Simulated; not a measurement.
Below: the site moment of EuAsPt, space group I4_1md.

Level of theory: PBE with U = 6 eV on Eu f; plane-wave spin-polarised DFT, collinear, PAW, self-consistent single point; PAW set soft_1. Run with cutoff 420 eV, 10×5×10 k-mesh, Fermi-Dirac occupations, smearing width 0.05 eV, search for lower states off, initial order antiferro q=(0,1/2,0) +--+, supercell matrix ([1, 0, 0], [0, 2, 0], [0, 0, 1]), start orbitals atoms, PAW set soft 1, starting moments 7 -7 -7 7 0 0 0 0 0 0 0 0 μB. The program's warnings: filled band counts differ across k points. Functional: PBE with U = 6 eV on Eu f. The state is antiferromagnetic and need not be the lowest. The cell is a computed entry of a database, at its computed volume; whether it is the phase that this substance takes at low temperature was not checked, so the results belong to this structure alone. The program's own search for lower states was off in the run that this rests on. The 4f shell is half filled, so it carries no orbital moment to first order.

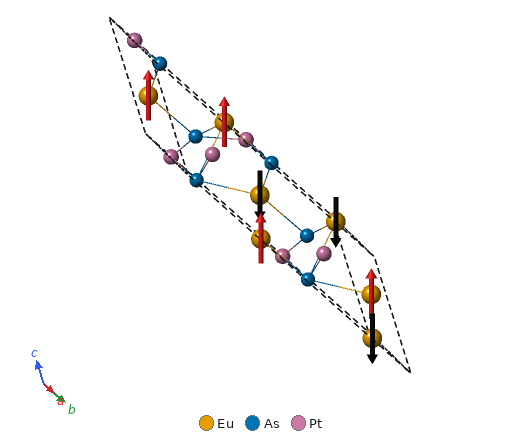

Site moment as arrows, the longest 6.90 μB. Up and down stand for the sign. Arrows give size and sign along the axis of quantisation, drawn up and down the page. The two directions have two colours. Bonds to atoms that aren't drawn are left out. Some periodic images of atoms are drawn too.

Question: What are the main numbers here, and why do they look so?

Of the site moment by atom, the largest in size is -6.90 μB, on Eu3. By Hund's rule a half-filled 4f shell holds seven parallel spins, so Eu carries about 7 μB. Opposed moments of equal size cancel, so the cell has no net moment. Symmetry leaves 6 kinds of site among the 12 atoms, and equivalent atoms carry values of equal size.

Cost of the run (SCF, PBE+U, spin-polarised, EuAsPt, 12 atoms, k-mesh 10×5×10, cutoff 420 eV): 1.9 min of wall time on 8 threads of Intel Xeon at 2.70GHz, shared host.

[Hosts, paths, dates, database ids (printed as entryN), source tags and the programs' standing remarks are cut or masked in the printed files.]

[Where a cell is said to come from a database of computed structures, the database is the Materials Project.]
